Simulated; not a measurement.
# CH₂P (doublet): one geometry, many settings

What do other methods and options give for CH₂P (doublet) at this geometry, and how long do they take?

Computed with an electronic-structure code, Gaussian basis. Level: the settings change from run to run.

17 further runs of the same task are left out: 2 for a mislabelled method, 6 that didn't finish, 9 set aside as unsound or not needed.

### Step 1. The system

The geometry is a PBE0/def2-TZVP stationary point (not a proven minimum).

4 atoms, charge 0, spin multiplicity 2.

Atoms are counted from 1 here; the program's logs count them from 0.

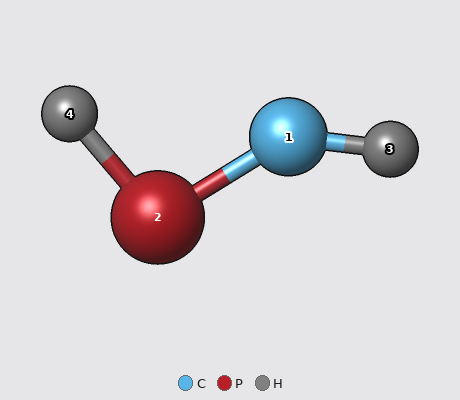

The geometry (carbon blue, phosphorus red, hydrogen grey); atoms are numbered from 1 in the order of the file.

### Step 2. CISD/def2-SVP

in.yaml

```yaml
crystal:
  periodic: [false, false, false]
  atoms:
    - {symbol: C, position_ang: [0.000000, -0.177404, 1.123366]}
    - {symbol: P, position_ang: [0.000000, 0.098678, -0.472892]}
    - {symbol: H, position_ang: [0.000000, 0.343946, 2.069789]}
    - {symbol: H, position_ang: [0.000000, -1.262340, -0.924064]}
basis:
  gaussian: {orbitals: def2-SVP}
magnetization: {spin_polarized: false, initial_magnetization: 1}
correlation: {active_space: {ras: {orbitals: [5, 1, 30], electrons: 11, max_holes: 2, max_particles: 2}, fixed_orbitals: true}}
```

Launch:

```bash
$ dft run in.yaml --threads 1 --pin off --events-out ev --progress --plain --max-ram 2393MiB
```

Log:

```text
Functional definition: HF
  name "HF"
  cite "Fock, Z. Phys. 61, 126 (1930) doi:10.1007/BF01340294"
  parent pbe
  exchange = exact_x
  correlation = 0
410 factors; integrals over basis functions are off by at most 1.1e-3 eV
mean field evaluation 1: about -10325.8159 eV, gradient 1.6e1 eV
mean field evaluation 2: about -10325.8173 eV, gradient 1.6e1 eV
mean field evaluation 4: about -10327.2366 eV, gradient 2.6e0 eV
mean field evaluation 8: about -10327.3867 eV, gradient 1.1e-1 eV
mean field evaluation 16: about -10326.9416 eV, gradient 5.7e0 eV
mean field evaluation 32: about -10324.7725 eV, gradient 1.3e0 eV
mean field -10327.38683714 eV, -379.5244661106 hartree, gradient 2.4e-6 eV, S^2 0.750000; 5 other end points of the search recorded, 0 dependent functions left out
reference -10327.38683714 eV, -379.5244661106 hartree; 12, 11 occupied and 30, 31 virtual orbitals, 410 factors
state -10333.91285065 eV, -379.7642926839 hartree
Total energy: -10333.91285065 eV, -379.7642926839 hartree
```

Run time: 1.7 s. Hardware: 1 thread of Arm Neoverse V1, shared host.

From the report: 31,235 determinants.

### Step 3. HF/cc-pVDZ

Edit in.yaml of step 2 so:

```diff
@@ -8,4 +8,5 @@
 basis:
-  gaussian: {orbitals: def2-SVP}
+  gaussian: {orbitals: cc-pVDZ, fitting: {mean_field: def2-universal-jkfit}}
 magnetization: {spin_polarized: false, initial_magnetization: 1}
-correlation: {active_space: {ras: {orbitals: [5, 1, 30], electrons: 11, max_holes: 2, max_particles: 2}, fixed_orbitals: true}}
+hamiltonian: {xc: hf}
+output: {orbitals: {seedname: orbitals}}
```

Same command.

Log:

```text
Functional definition: HF
  name "HF"
  cite "Fock, Z. Phys. 61, 126 (1930) doi:10.1007/BF01340294"
  parent pbe
  exchange = exact_x
  correlation = 0
239 factors; integrals over basis functions are off by at most 4.0e-1 eV
mean field evaluation 1: about -10329.7579 eV, gradient 1.5e1 eV
mean field evaluation 2: about -10330.4898 eV, gradient 1.3e1 eV
mean field evaluation 4: about -10331.2002 eV, gradient 1.2e0 eV
mean field evaluation 8: about -10331.2174 eV, gradient 1.2e-5 eV
mean field evaluation 16: about -10314.1766 eV, gradient 1.7e1 eV
mean field evaluation 32: about -10331.0713 eV, gradient 2.6e0 eV
mean field -10331.21736077 eV, -379.6652352576 hartree, gradient 1.2e-5 eV, S^2 0.750000; 0 other end points of the search recorded, 0 dependent functions left out
reference -10331.21736077 eV, -379.6652352576 hartree; 12, 11 occupied and 30, 31 virtual orbitals, 239 factors
Total energy: -10331.21736077 eV, -379.6652352576 hartree
```

It took 0.18 s on 1 thread of Arm Neoverse V1, shared host.

### Step 4. HF/cc-pVDZ

Edit in.yaml of step 3 so:

```diff
@@ -8,5 +8,6 @@
 basis:
-  gaussian: {orbitals: cc-pVDZ, fitting: {mean_field: def2-universal-jkfit}}
+  gaussian: {orbitals: cc-pVDZ}
 magnetization: {spin_polarized: false, initial_magnetization: 1}
 hamiltonian: {xc: hf}
+scf: {lower_state_search: full}
 output: {orbitals: {seedname: orbitals}}
```

The command is unchanged.

Log:

```text
Functional definition: HF
  name "HF"
  cite "Fock, Z. Phys. 61, 126 (1930) doi:10.1007/BF01340294"
  parent pbe
  exchange = exact_x
  correlation = 0
412 factors; integrals over basis functions are off by at most 1.3e-3 eV
mean field evaluation 1: about -10329.7542 eV, gradient 1.5e1 eV
mean field evaluation 2: about -10329.7583 eV, gradient 1.5e1 eV
mean field evaluation 4: about -10331.0717 eV, gradient 2.6e0 eV
mean field evaluation 8: about -10331.2176 eV, gradient 1.1e-1 eV
mean field evaluation 16: about -10312.7477 eV, gradient 1.8e1 eV
mean field evaluation 32: about -10313.1357 eV, gradient 1.7e1 eV
mean field evaluation 64: about -10328.6771 eV, gradient 2.0e-1 eV
mean field evaluation 96: about -10328.6815 eV, gradient 2.2e-5 eV
mean field -10331.21774573 eV, -379.6652494047 hartree, gradient 1.2e-5 eV, S^2 0.750000; 6 other end points of the search recorded, 0 dependent functions left out
reference -10331.21774573 eV, -379.6652494047 hartree; 12, 11 occupied and 30, 31 virtual orbitals, 412 factors
Total energy: -10331.21774573 eV, -379.6652494047 hartree
```

It took 0.51 s on 1 thread of Arm Neoverse V1, shared host.

### Step 5. BCCD on ROHF/6-31G

Edit in.yaml of step 4 so:

```diff
@@ -8,6 +8,5 @@
 basis:
-  gaussian: {orbitals: cc-pVDZ}
+  gaussian: {orbitals: 6-31G}
 magnetization: {spin_polarized: false, initial_magnetization: 1}
-hamiltonian: {xc: hf}
-scf: {lower_state_search: full}
-output: {orbitals: {seedname: orbitals}}
+correlation: {method: bccd, electrons: all, diis_vectors: 12}
+output: {forces: true}
```

The command is unchanged.

Log (excerpt; [...] marks lines left out):

```text
Functional definition: HF
  name "HF"
  cite "Fock, Z. Phys. 61, 126 (1930) doi:10.1007/BF01340294"
  parent pbe
[...]
331 factors; integrals over basis functions are off by at most 2.6e-4 eV
[...]
mean field -10328.95176536 eV, -379.5819761619 hartree, gradient 3.4e-6 eV, S^2 0.750000; 3 other end points of the search recorded, 0 dependent functions left out
[...]
determinant -10328.95176536 eV, -379.5819761619 hartree, with singles and doubles -10333.58108897 eV, -379.7521006667 hartree
determinant -10326.26042461 eV, -379.4830712136 hartree, with singles and doubles -10330.79038724 eV, -379.6495442700 hartree
determinant -10326.06210269 eV, -379.4757830176 hartree, with singles and doubles -10329.93367719 eV, -379.6180607561 hartree
reference -10328.95176536 eV, -379.5819761619 hartree; 12, 11 occupied and 14, 15 virtual orbitals, 331 factors
second order -3.86047189 eV of doubles, -0.03756727 eV of singles
cycle   1  -4.61050620 eV  change    1.9e-2 eV  update   1.9e-2
[...]
cycle  14  -4.60803408 eV  change    6.8e-7 eV  update   9.9e-7
[...]
Total energy: -10333.55979944 eV, -379.7513182910 hartree
Atom 0 at     0.000000    -0.177404     1.123366 Å, force     0.000000    -0.694968     3.098300 eV/Å
Atom 1 at     0.000000     0.098678    -0.472892 Å, force     0.000000     1.231016    -2.902882 eV/Å
Atom 2 at     0.000000     0.343946     2.069789 Å, force    -0.000000     0.159964     0.125026 eV/Å
Atom 3 at     0.000000    -1.262340    -0.924064 Å, force    -0.000000    -0.696012    -0.320444 eV/Å
Dipole moment:    -0.000000    -0.047408     0.117612 e Å
```

Wall time 2.8 s (1 thread of Arm Neoverse V1, shared host).

From the report: correlation -4.6080 eV; largest double amplitude 0.17.

### Step 6. NEVPT2(11,7)/def2-mTZVP

Edit in.yaml of step 5 so:

```diff
@@ -8,5 +8,5 @@
 basis:
-  gaussian: {orbitals: 6-31G}
+  gaussian: {orbitals: def2-mTZVP, fitting: {mean_field: def2-universal-jkfit}}
 magnetization: {spin_polarized: false, initial_magnetization: 1}
-correlation: {method: bccd, electrons: all, diis_vectors: 12}
+correlation: {method: sc_nevpt2, electrons: outside_noble_gas, active_space: {window: {electrons: 11, orbitals: 7}, states: [{multiplicity: 2, weights: [0.5, 0.5]}, {multiplicity: 4, weights: [1]}]}}
 output: {forces: true}
```

Launched as before.

Log (excerpt; [...] marks lines left out):

```text
Functional definition: HF
  name "HF"
  cite "Fock, Z. Phys. 61, 126 (1930) doi:10.1007/BF01340294"
  parent pbe
[...]
239 factors; integrals over basis functions are off by at most 7.0e-1 eV
[...]
mean field -10331.39272543 eV, -379.6716797902 hartree, gradient 1.0e-6 eV, S^2 0.750000; 2 other end points of the search recorded, 0 dependent functions left out
reference -10331.39272543 eV, -379.6716797902 hartree; 12, 11 occupied and 35, 36 virtual orbitals, 239 factors
state -10332.29542984 eV, -379.7048535652 hartree
state -10329.59167721 eV, -379.6054924887 hartree
state -10332.29542984 eV, -379.7048535652 hartree; corrected -10337.04292641 eV, -379.8793208461 hartree
state -10329.59167721 eV, -379.6054924887 hartree; corrected -10334.44392613 eV, -379.7838093474 hartree
state -10329.48808158 eV, -379.6016854195 hartree
state -10329.48808158 eV, -379.6016854195 hartree; corrected -10333.91006214 eV, -379.7641902079 hartree
[...]
Total energy: -10334.82674420 eV, -379.7978776524 hartree
Atom 0 at     0.000000    -0.177404     1.123366 Å, force    -0.000000    -0.248597     4.452544 eV/Å
Atom 1 at     0.000000     0.098678    -0.472892 Å, force    -0.000000     0.181033    -4.252504 eV/Å
Atom 2 at     0.000000     0.343946     2.069789 Å, force     0.000000    -0.277337    -0.187143 eV/Å
Atom 3 at     0.000000    -1.262340    -0.924064 Å, force     0.000000     0.344901    -0.012897 eV/Å
Dipole moment:    -0.000000    -0.019638     0.074548 e Å
```

It took 0.84 s on 1 thread of Arm Neoverse V1, shared host.

From the report: 75 determinants; active occupations (of the averaged states) 2.00, 2.00, 2.00, 1.96, 1.43, 0.83, 0.78.

### Step 7. BCCD(T) on UHF/cc-pVDZ

in.yaml

```yaml
crystal:
  periodic: [false, false, false]
  atoms:
    - {symbol: C, position_ang: [0.000000, -0.177404, 1.123366]}
    - {symbol: P, position_ang: [0.000000, 0.098678, -0.472892]}
    - {symbol: H, position_ang: [0.000000, 0.343946, 2.069789]}
    - {symbol: H, position_ang: [0.000000, -1.262340, -0.924064]}
basis:
  gaussian: {orbitals: cc-pVDZ}
magnetization: {spin_polarized: true, initial_magnetization: 1}
correlation: {method: bccd_t, electrons: valence}
scf: {lower_state_search: light}
output: {forces: true}
```

Launched as before.

Log (excerpt; [...] marks lines left out):

```text
Functional definition: HF
  name "HF"
  cite "Fock, Z. Phys. 61, 126 (1930) doi:10.1007/BF01340294"
  parent pbe
[...]
412 factors; integrals over basis functions are off by at most 1.3e-3 eV
[...]
mean field -10331.60943124 eV, -379.6796435816 hartree, gradient 1.7e-6 eV, S^2 1.158387; 9 other end points of the search recorded, 0 dependent functions left out
determinant -10331.60943124 eV, -379.6796435816 hartree, with singles and doubles -10338.42202174 eV, -379.9300016647 hartree
determinant -10328.76090108 eV, -379.5749620289 hartree, with singles and doubles -10335.40220956 eV, -379.8190256143 hartree
determinant -10328.72206307 eV, -379.5735347585 hartree, with singles and doubles -10334.84635948 eV, -379.7985985006 hartree
determinant -10328.61937674 eV, -379.5697611054 hartree, with singles and doubles -10335.72320846 eV, -379.8308221060 hartree
6 core orbitals not correlated: weight in the atoms' cores, before any rotation towards them, 1.000 or more for the frozen orbitals, at most 0.000 for the correlated occupied ones
reference -10331.60943124 eV, -379.6796435816 hartree; 6, 5 occupied and 30, 31 virtual orbitals, 412 factors
second order -5.55404644 eV of doubles, -0.00000000 eV of singles
cycle   1  -6.81139821 eV  change    1.2e-3 eV  update   4.0e-2
[...]
cycle  15  -6.80486601 eV  change   -1.1e-6 eV  update   9.9e-7
perturbative correction -0.32300293 eV, -0.0118701387 hartree
[...]
Total energy: -10338.73730017 eV, -379.9415879335 hartree
Atom 0 at     0.000000    -0.177404     1.123366 Å, force     0.000000    -0.665264     1.258386 eV/Å
Atom 1 at     0.000000     0.098678    -0.472892 Å, force     0.000000     0.545827    -1.621137 eV/Å
Atom 2 at     0.000000     0.343946     2.069789 Å, force    -0.000000     0.341377     0.465261 eV/Å
Atom 3 at     0.000000    -1.262340    -0.924064 Å, force    -0.000000    -0.221940    -0.102510 eV/Å
Dipole moment:     0.000000     0.008889     0.036183 e Å
```

Run time: 7 s. Hardware: 1 thread of Arm Neoverse V1, shared host.

From the report: ⟨S²⟩ of the determinant 1.158 (pure doublet: 0.75); correlation -7.1279 eV; largest double amplitude 0.14.

### Step 8. CCSDT(Q)/B on UHF/STO-3G

Edit in.yaml of step 7 so:

```diff
@@ -8,6 +8,5 @@
 basis:
-  gaussian: {orbitals: cc-pVDZ}
+  gaussian: {orbitals: STO-3G}
 magnetization: {spin_polarized: true, initial_magnetization: 1}
-correlation: {method: bccd_t, electrons: valence}
-scf: {lower_state_search: light}
-output: {forces: true}
+correlation: {method: ccsdt_q_b, electrons: valence}
+scf: {lower_state_search: full}
```

Launched as before.

Log (excerpt; [...] marks lines left out):

```text
Functional definition: HF
  name "HF"
  cite "Fock, Z. Phys. 61, 126 (1930) doi:10.1007/BF01340294"
  parent pbe
[...]
264 factors; integrals over basis functions are off by at most 2.6e-8 eV
[...]
mean field -10214.22798265 eV, -375.3659549101 hartree, gradient 2.0e-6 eV, S^2 1.344528; 9 other end points of the search recorded, 0 dependent functions left out
determinant -10214.22798265 eV, -375.3659549101 hartree, with singles and doubles -10217.07369194 eV, -375.4705327977 hartree
determinant -10213.33313428 eV, -375.3330698388 hartree, with singles and doubles -10217.12350727 eV, -375.4723634771 hartree
determinant -10214.22798265 eV, -375.3659549101 hartree, with singles and doubles -10217.10802869 eV, -375.4717946499 hartree
determinant -10213.33313428 eV, -375.3330698388 hartree, with singles and doubles -10217.10553762 eV, -375.4717031045 hartree
determinant -10213.31811811 eV, -375.3325180047 hartree, with singles and doubles -10217.11569386 eV, -375.4720763397 hartree
determinant -10213.31811811 eV, -375.3325180047 hartree, with singles and doubles -10217.10632630 eV, -375.4717320883 hartree
6 core orbitals not correlated: weight in the atoms' cores, before any rotation towards them, 1.000 or more for the frozen orbitals, at most 0.000 for the correlated occupied ones
reference -10214.22798265 eV, -375.3659549101 hartree; 6, 5 occupied and 4, 5 virtual orbitals, 264 factors
second order -1.57467667 eV of doubles, -0.00000000 eV of singles
cycle   1  -1.98723050 eV  change   -4.1e-1 eV  update   8.2e-2
[...]
cycle  19  -2.92857893 eV  change    3.8e-7 eV  update   4.7e-7
perturbative correction -0.01097628 eV, -0.0004033708 hartree
Total energy: -10217.16753786 eV, -375.4739815714 hartree
```

It took 2.7 s on 1 thread of Arm Neoverse V1, shared host.

From the report: ⟨S²⟩ of the determinant 1.345 (pure doublet: 0.75); correlation -2.9396 eV; T1 0.077; largest double amplitude 0.28. The determinant is far from a pure spin state, so its energy mixes those of several spin states (harmless only where they are near-degenerate, as at dissociation).

### Step 9. CISD/6-31G

in.yaml

```yaml
crystal:
  periodic: [false, false, false]
  atoms:
    - {symbol: C, position_ang: [0.000000, -0.177404, 1.123366]}
    - {symbol: P, position_ang: [0.000000, 0.098678, -0.472892]}
    - {symbol: H, position_ang: [0.000000, 0.343946, 2.069789]}
    - {symbol: H, position_ang: [0.000000, -1.262340, -0.924064]}
basis:
  gaussian: {orbitals: 6-31G}
magnetization: {spin_polarized: false, initial_magnetization: 1}
correlation: {active_space: {ras: {orbitals: [5, 1, 14], electrons: 11, max_holes: 2, max_particles: 2}, fixed_orbitals: true}}
scf: {lower_state_search: off}
```

The command is unchanged.

Log:

```text
Functional definition: HF
  name "HF"
  cite "Fock, Z. Phys. 61, 126 (1930) doi:10.1007/BF01340294"
  parent pbe
  exchange = exact_x
  correlation = 0
these checks for a lower state are left out or cut short: stability, starts, cluster_reference, orbital_swaps, neighbouring_geometries, increment
331 factors; integrals over basis functions are off by at most 2.6e-4 eV
mean field evaluation 1: about -10327.8656 eV, gradient 1.2e1 eV
mean field evaluation 2: about -10327.8689 eV, gradient 1.2e1 eV
mean field evaluation 4: about -10328.8604 eV, gradient 2.1e0 eV
mean field evaluation 8: about -10328.9518 eV, gradient 8.0e-4 eV
mean field -10328.95176536 eV, -379.5819761619 hartree, gradient 3.4e-6 eV, S^2 0.750000; 0 other end points of the search recorded, 0 dependent functions left out
reference -10328.95176536 eV, -379.5819761619 hartree; 12, 11 occupied and 14, 15 virtual orbitals, 331 factors
state -10333.11162420 eV, -379.7348481547 hartree
Total energy: -10333.11162420 eV, -379.7348481547 hartree
Checks for a lower state left out: stability, starts, cluster_reference, orbital_swaps, neighbouring_geometries, increment
```

It took 0.51 s on 1 thread of Arm Neoverse V1, shared host.

From the report: 7,289 determinants.

### Step 10. HF/def2-mTZVP

in.yaml

```yaml
crystal:
  periodic: [false, false, false]
  atoms:
    - {symbol: C, position_ang: [0.000000, -0.177404, 1.123366]}
    - {symbol: P, position_ang: [0.000000, 0.098678, -0.472892]}
    - {symbol: H, position_ang: [0.000000, 0.343946, 2.069789]}
    - {symbol: H, position_ang: [0.000000, -1.262340, -0.924064]}
basis:
  gaussian: {orbitals: def2-mTZVP}
magnetization: {spin_polarized: false, initial_magnetization: 1}
hamiltonian: {xc: hf}
accuracy: high
scf: {lower_state_search: light}
output: {orbitals: {seedname: orbitals}}
```

Same command.

Log:

```text
Functional definition: HF
  name "HF"
  cite "Fock, Z. Phys. 61, 126 (1930) doi:10.1007/BF01340294"
  parent pbe
  exchange = exact_x
  correlation = 0
883 factors; integrals over basis functions are off by at most 3.9e-9 eV
mean field evaluation 1: about -10329.5834 eV, gradient 1.8e1 eV
mean field evaluation 2: about -10329.5890 eV, gradient 1.8e1 eV
mean field evaluation 4: about -10331.2239 eV, gradient 2.7e0 eV
mean field evaluation 8: about -10331.3931 eV, gradient 1.3e-1 eV
mean field evaluation 16: about -10318.5604 eV, gradient 3.5e1 eV
mean field evaluation 32: about -10325.9814 eV, gradient 4.4e0 eV
mean field -10331.39331314 eV, -379.6717013878 hartree, gradient 1.1e-8 eV, S^2 0.750000; 0 other end points of the search recorded, 0 dependent functions left out
reference -10331.39331314 eV, -379.6717013878 hartree; 12, 11 occupied and 35, 36 virtual orbitals, 883 factors
Total energy: -10331.39331314 eV, -379.6717013878 hartree
```

Run time: 0.54 s. Hardware: 1 thread of Arm Neoverse V1, shared host.

### Step 11. All runs side by side

Where basis and cores are those of an earlier RCCSDT(Q)/cc-pVDZ run (-10338.7949 eV), and the state is the same kind, the miss against it is given.

```csv
level,correlated,functions,energy (eV),from RCCSDT(Q) (meV),time
CISD/def2-SVP,outside noble gas,42,-10333.9129,,1.7 s
HF/cc-pVDZ,,42,-10331.2174,7577.5,0.18 s
HF/cc-pVDZ,,42,-10331.2177,7577.1,0.51 s
BCCD on ROHF/6-31G,all,26,-10333.5598,,2.8 s
"NEVPT2(11,7)/def2-mTZVP (mean of several states)",outside noble gas,47,-10334.8267,,0.84 s
BCCD(T) on UHF/cc-pVDZ,valence,42,-10338.7373,57.6,7 s
CCSDT(Q)/B on UHF/STO-3G,valence,16,-10217.1675,,2.7 s
CISD/6-31G,outside noble gas,26,-10333.1116,,0.51 s
HF/def2-mTZVP,,47,-10331.3933,,0.54 s
```

### Step 12. Results

```
quantity                        value
    runs                            9
quickest           HF/cc-pVDZ, 0.18 s
 slowest  BCCD(T) on UHF/cc-pVDZ, 7 s
```

What this shows: Total energies in different bases, with other cores or another treatment of relativity can't be set against each other. BCCD(T) on UHF/cc-pVDZ took 39 times as long as HF/cc-pVDZ; the jobs differ in more than the method. Hartree-Fock, CASSCF and CASCI lack dynamic correlation by design.
